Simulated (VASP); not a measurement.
# Electron bands of LaZnSbO

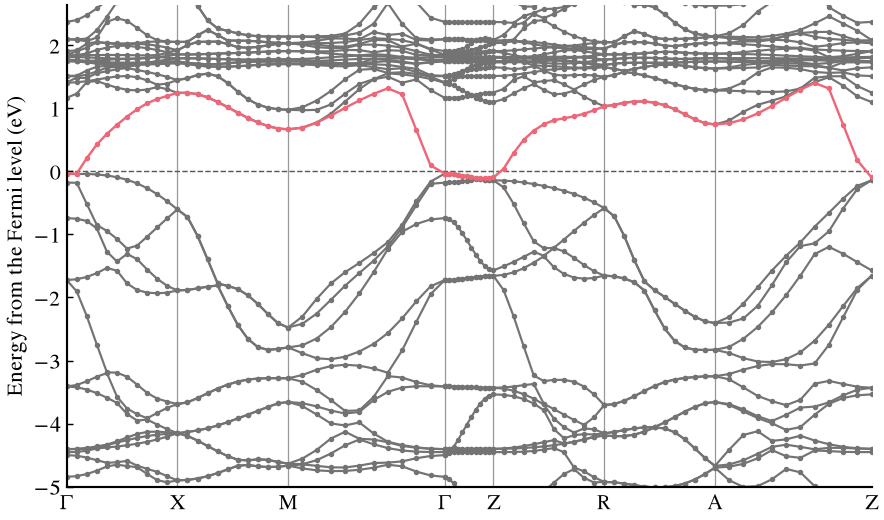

LaZnSbO, tetragonal, space group P4/nmm (No. 129), with a = 4.357 Å and c = 9.917 Å. The bands below were computed with LDA in VASP (7 × 7 × 3 k-points). Dots are the computed points. Zero is the Fermi level.

One band crosses the Fermi level on these lines, so there is no gap. It runs from −0.11 eV between Z and Γ (about 27 % of the way from Z) to 1.40 eV between Z and A (about 36 % of the way from Z). No spin–orbit coupling is included, which for Sb changes the bands noticeably.

Measured cost: 84 s on 8 MPI ranks of Intel Xeon 6975P-C (Granite Rapids), shared host (VASP, SCF and bands, LDA, LaZnSbO, 8 atoms, k-mesh 7×7×3, cutoff 520 eV).
